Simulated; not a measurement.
**SiBr+ (singlet): correlated methods under varied settings**

What do other methods and options give for SiBr+ (singlet) at this geometry, and how long do they take?

Computed with an electronic-structure code, Gaussian basis. Level: the settings change from run to run.

10 further runs of the same task are left out: 5 that didn't finish, 5 set aside as unsound or not needed.

## 1. What is computed

The geometry is a PBE0/def2-TZVP stationary point (not a proven minimum) of the parent state, kept for this charge and spin. No spin-orbit coupling is included. The filled d shell of Br may be among the frozen orbitals whatever the setting's name suggests; the logs give the count.

2 atoms, charge 1, spin multiplicity 1.

Atoms are counted from 1 here; the program's logs count them from 0.

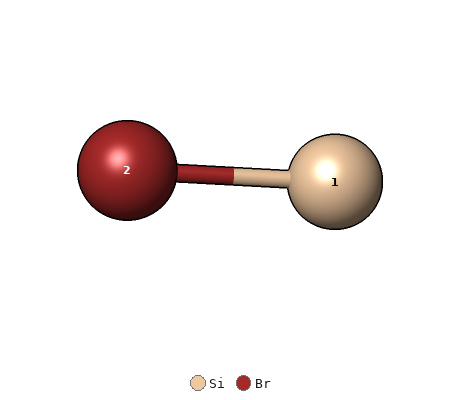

The geometry (silicon light orange, bromine red); atoms are numbered from 1 in the order of the file.

## 2. HF/cc-pVDZ

Input file in.yaml:

```yaml
crystal:
  periodic: [false, false, false]
  atoms:
    - {symbol: Si, position_ang: [0.000000, 0.000000, 0.000000]}
    - {symbol: Br, position_ang: [0.000000, 0.000000, 2.231500]}
basis:
  gaussian: {orbitals: cc-pVDZ}
total_charge: 1
magnetization: {spin_polarized: false}
hamiltonian: {xc: hf}
output: {orbitals: {seedname: orbitals}}
```

Started as:

```console
> dft run in.yaml --threads 1 --pin off --events-out ev --progress --plain --max-ram 2393MiB
```

Output:

```text
Functional definition: HF
  name "HF"
  cite "Fock, Z. Phys. 61, 126 (1930) doi:10.1007/BF01340294"
  parent pbe
  exchange = exact_x
  correlation = 0
500 factors; integrals over basis functions are off by at most 1.0e-3 eV
mean field evaluation 1: about -77850.3719 eV, gradient 2.5e1 eV
mean field evaluation 2: about -77850.3750 eV, gradient 2.5e1 eV
mean field evaluation 4: about -77852.9138 eV, gradient 1.6e0 eV
mean field evaluation 8: about -77852.9383 eV, gradient 8.2e-4 eV
mean field -77852.93830161 eV, -2861.0427119674 hartree, gradient 6.4e-6 eV, S^2 0.000000; 0 other end points of the search recorded, 0 dependent functions left out
reference -77852.93830161 eV, -2861.0427119674 hartree; 24, 24 occupied and 21, 21 virtual orbitals, 500 factors
Total energy: -77852.93830161 eV, -2861.0427119674 hartree
```

Wall time 0.49 s (1 thread of Arm Neoverse V1, shared host).

## 3. HF/cc-pVDZ

Changes to in.yaml since step 2:

```diff
@@ -10,2 +10,2 @@
 hamiltonian: {xc: hf}
-output: {orbitals: {seedname: orbitals}}
+output: {forces: true, orbitals: {seedname: orbitals}}
```

Launched as before.

Output:

```text
Functional definition: HF
  name "HF"
  cite "Fock, Z. Phys. 61, 126 (1930) doi:10.1007/BF01340294"
  parent pbe
  exchange = exact_x
  correlation = 0
500 factors; integrals over basis functions are off by at most 1.0e-3 eV
mean field evaluation 1: about -77850.3719 eV, gradient 2.5e1 eV
mean field evaluation 2: about -77850.3750 eV, gradient 2.5e1 eV
mean field evaluation 4: about -77852.9138 eV, gradient 1.6e0 eV
mean field evaluation 8: about -77852.9383 eV, gradient 8.2e-4 eV
mean field -77852.93830161 eV, -2861.0427119674 hartree, gradient 6.4e-6 eV, S^2 0.000000; 0 other end points of the search recorded, 0 dependent functions left out
the calculation of the forces begins
reference -77852.93830161 eV, -2861.0427119674 hartree; 24, 24 occupied and 21, 21 virtual orbitals, 500 factors
Total energy: -77852.93830161 eV, -2861.0427119674 hartree
Atom 0 at     0.000000     0.000000     0.000000 Å, force     0.000000     0.000000     1.952765 eV/Å
Atom 1 at     0.000000     0.000000     2.231500 Å, force    -0.000000     0.000000    -1.952765 eV/Å
Dipole moment:    -0.000000     0.000000    -1.284446 e Å
```

It took 0.7 s on 1 thread of Arm Neoverse V1, shared host.

## 4. MP2 on RHF/cc-pVDZ

Changes to in.yaml since step 3:

```diff
@@ -9,3 +9,4 @@
 magnetization: {spin_polarized: false}
-hamiltonian: {xc: hf}
-output: {forces: true, orbitals: {seedname: orbitals}}
+hamiltonian: {pseudopotentials: {relativity: scalar}}
+correlation: {method: mp2, electrons: outside_noble_gas}
+output: {forces: true}
```

The command is unchanged.

Output:

```text
Functional definition: HF
  name "HF"
  cite "Fock, Z. Phys. 61, 126 (1930) doi:10.1007/BF01340294"
  parent pbe
  exchange = exact_x
  correlation = 0
500 factors; integrals over basis functions are off by at most 1.0e-3 eV
mean field evaluation 1: about -78536.0635 eV, gradient 2.5e1 eV
mean field evaluation 2: about -78536.0655 eV, gradient 2.5e1 eV
mean field evaluation 4: about -78538.6548 eV, gradient 1.6e0 eV
mean field evaluation 8: about -78538.6798 eV, gradient 8.6e-4 eV
mean field -78538.67977483 eV, -2886.2432462960 hartree, gradient 1.3e-6 eV, S^2 0.000000; 0 other end points of the search recorded, 0 dependent functions left out
19 core orbitals not correlated: weight in the atoms' cores, before any rotation towards them, 1.000 or more for the frozen orbitals, at most 0.000 for the correlated occupied ones
reference -78538.67977483 eV, -2886.2432462960 hartree; 5, 5 occupied and 21, 21 virtual orbitals, 500 factors
second order -4.77030066 eV of doubles, -0.00000000 eV of singles
the calculation of the forces begins
Total energy: -78543.45007549 eV, -2886.4185516117 hartree
Relativity: scalar
Atom 0 at     0.000000     0.000000     0.000000 Å, force    -0.000000     0.000000     1.869171 eV/Å
Atom 1 at     0.000000     0.000000     2.231500 Å, force     0.000000    -0.000000    -1.869171 eV/Å
Dipole moment:     0.000000    -0.000000    -1.131831 e Å
```

Wall time 0.97 s (1 thread of Arm Neoverse V1, shared host).

## 5. MP2 on RHF/cc-pVDZ

Changes to in.yaml since step 4:

```diff
@@ -9,4 +9,3 @@
 magnetization: {spin_polarized: false}
-hamiltonian: {pseudopotentials: {relativity: scalar}}
 correlation: {method: mp2, electrons: outside_noble_gas}
-output: {forces: true}
+accuracy: high
```

The command is unchanged.

Output:

```text
Functional definition: HF
  name "HF"
  cite "Fock, Z. Phys. 61, 126 (1930) doi:10.1007/BF01340294"
  parent pbe
  exchange = exact_x
  correlation = 0
827 factors; integrals over basis functions are off by at most 4.6e-9 eV
mean field evaluation 1: about -77850.2486 eV, gradient 2.5e1 eV
mean field evaluation 2: about -77850.3355 eV, gradient 2.5e1 eV
mean field evaluation 4: about -77852.8995 eV, gradient 1.6e0 eV
mean field evaluation 8: about -77852.9380 eV, gradient 1.8e-1 eV
mean field evaluation 16: about -77852.9384 eV, gradient 7.2e-9 eV
mean field -77852.93835458 eV, -2861.0427139138 hartree, gradient 6.2e-8 eV, S^2 0.000000; 0 other end points of the search recorded, 0 dependent functions left out
19 core orbitals not correlated: weight in the atoms' cores, before any rotation towards them, 1.000 or more for the frozen orbitals, at most 0.000 for the correlated occupied ones
reference -77852.93835458 eV, -2861.0427139138 hartree; 5, 5 occupied and 21, 21 virtual orbitals, 827 factors
second order -4.77939215 eV of doubles, -0.00000000 eV of singles
Total energy: -77857.71774673 eV, -2861.2183533359 hartree
```

Run time: 1.2 s. Hardware: 1 thread of Arm Neoverse V1, shared host.

## 6. BCCD(T) on RHF/def2-SVPD

Input file in.yaml:

```yaml
crystal:
  periodic: [false, false, false]
  atoms:
    - {symbol: Si, position_ang: [0.000000, 0.000000, 0.000000]}
    - {symbol: Br, position_ang: [0.000000, 0.000000, 2.231500]}
basis:
  gaussian: {orbitals: def2-SVPD}
total_charge: 1
magnetization: {spin_polarized: false}
correlation: {method: bccd_t, electrons: valence}
```

The command is unchanged.

Output:

```text
Functional definition: HF
  name "HF"
  cite "Fock, Z. Phys. 61, 126 (1930) doi:10.1007/BF01340294"
  parent pbe
  exchange = exact_x
  correlation = 0
623 factors; integrals over basis functions are off by at most 8.9e-4 eV
mean field evaluation 1: about -77839.9710 eV, gradient 2.7e1 eV
mean field evaluation 2: about -77839.9952 eV, gradient 2.7e1 eV
mean field evaluation 4: about -77842.6609 eV, gradient 1.8e0 eV
mean field evaluation 8: about -77842.6896 eV, gradient 1.9e-1 eV
mean field evaluation 16: about -77839.9710 eV, gradient 2.7e1 eV
mean field -77842.69009294 eV, -2860.6660972452 hartree, gradient 2.7e-6 eV, S^2 0.000000; 0 other end points of the search recorded, 0 dependent functions left out
14 core orbitals not correlated: weight in the atoms' cores, before any rotation towards them, 1.000 or more for the frozen orbitals, at most 0.000 for the correlated occupied ones
reference -77842.69009294 eV, -2860.6660972452 hartree; 10, 10 occupied and 41, 41 virtual orbitals, 623 factors
second order -8.10627100 eV of doubles, -0.00000000 eV of singles
cycle   1  -8.17961967 eV  change   -7.3e-2 eV  update   9.7e-2
cycle   2  -8.42364193 eV  change   -2.4e-1 eV  update   3.6e-2
cycle   3  -8.50738627 eV  change   -8.4e-2 eV  update   2.5e-2
cycle   4  -8.48583318 eV  change    2.2e-2 eV  update   6.4e-3
cycle   5  -8.48389261 eV  change    1.9e-3 eV  update   2.7e-3
cycle   6  -8.48286442 eV  change    1.0e-3 eV  update   9.6e-4
cycle   7  -8.48213935 eV  change    7.3e-4 eV  update   2.4e-4
cycle   8  -8.48214855 eV  change   -9.2e-6 eV  update   6.8e-5
cycle   9  -8.48217434 eV  change   -2.6e-5 eV  update   1.9e-5
cycle  10  -8.48215624 eV  change    1.8e-5 eV  update   4.8e-6
perturbative correction -0.34223214 eV, -0.0125767993 hartree
Total energy: -77851.51448133 eV, -2860.9903875370 hartree
```

It took 1.7 s on 1 thread of Arm Neoverse V1, shared host.

From the report: correlation -8.8244 eV; largest double amplitude 0.07.

## 7. The runs in one table

Where basis and cores are those of an earlier RCCSDTQ/cc-pVDZ run (-77858.6345 eV), and the state is the same kind, the miss against it is given.

```tsv
level	correlated	functions	energy (eV)	from RCCSDTQ (meV)	time
HF/cc-pVDZ		45	-77852.9383	5696.2	0.49 s
HF/cc-pVDZ		45	-77852.9383	5696.2	0.7 s
MP2 on RHF/cc-pVDZ (relativity set)	outside noble gas	45	-78543.4501		0.97 s
MP2 on RHF/cc-pVDZ	outside noble gas	45	-77857.7177	916.7	1.2 s
BCCD(T) on RHF/def2-SVPD	valence	65	-77851.5145		1.7 s
```

## 8. Results

| quantity | value |
| --- | --- |
| runs | 5 |
| quickest | HF/cc-pVDZ, 0.49 s |
| slowest | BCCD(T) on RHF/def2-SVPD, 1.7 s |

Total energies in different bases, with other cores or another treatment of relativity can't be set against each other. BCCD(T) on RHF/def2-SVPD took 3 times as long as HF/cc-pVDZ; the jobs differ in more than the method. Hartree-Fock, CASSCF and CASCI lack dynamic correlation by design.
